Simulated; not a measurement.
# How NMR lines of Na₃CoCPO₇ move with temperature

Na₃CoCPO₇ (space group P2₁, No. 4). Each Co ion has spin 3/2; the little of its spin density that sits at the other nuclei shifts their NMR lines. That density was computed with PBEsol (U = 3.3 eV on Co), relaxed atoms and all moments parallel, and scaled down to the polarisation that a field gives above the ordering temperature, as S(S + 1)/(T − θ), with θ set to zero, which leaves the size of the shifts rough.

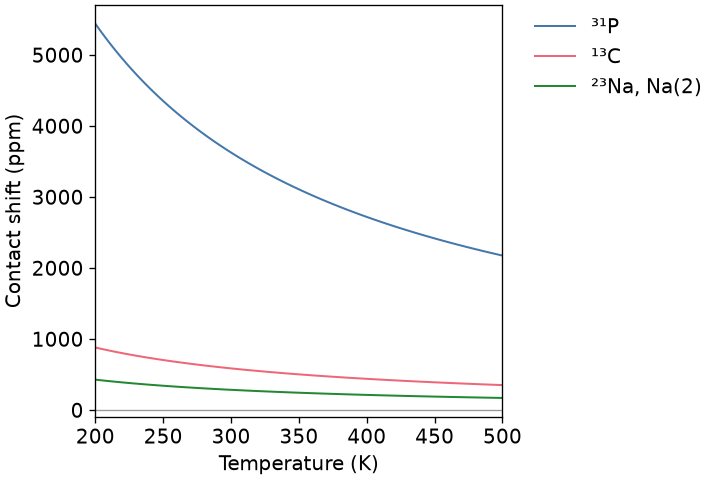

Of the nuclei drawn, P shifts most, from 4950 ppm at 220 K to 2270 ppm at 480 K. That doubling the temperature halves each shift follows from θ = 0 (Curie's law). O is not drawn. A line that moves so with temperature is how one tells a paramagnetic shift from an ordinary chemical shift, which hardly moves. Orbital shifts and those from an anisotropic g aren't included. The moment is taken as spin alone, though Co in this state can carry an orbital part. The structure is taken as given: this run doesn't tell whether it is the form that the compound takes at room conditions.

Measured cost: 88 s on 4 threads of Intel Xeon 6975P-C (Granite Rapids), shared host (SCF and fields at the nuclei, PBEsol+U, spin-polarised, Na3CoPCO7, 26 atoms, k-mesh 4×4×3, cutoff 420 eV).
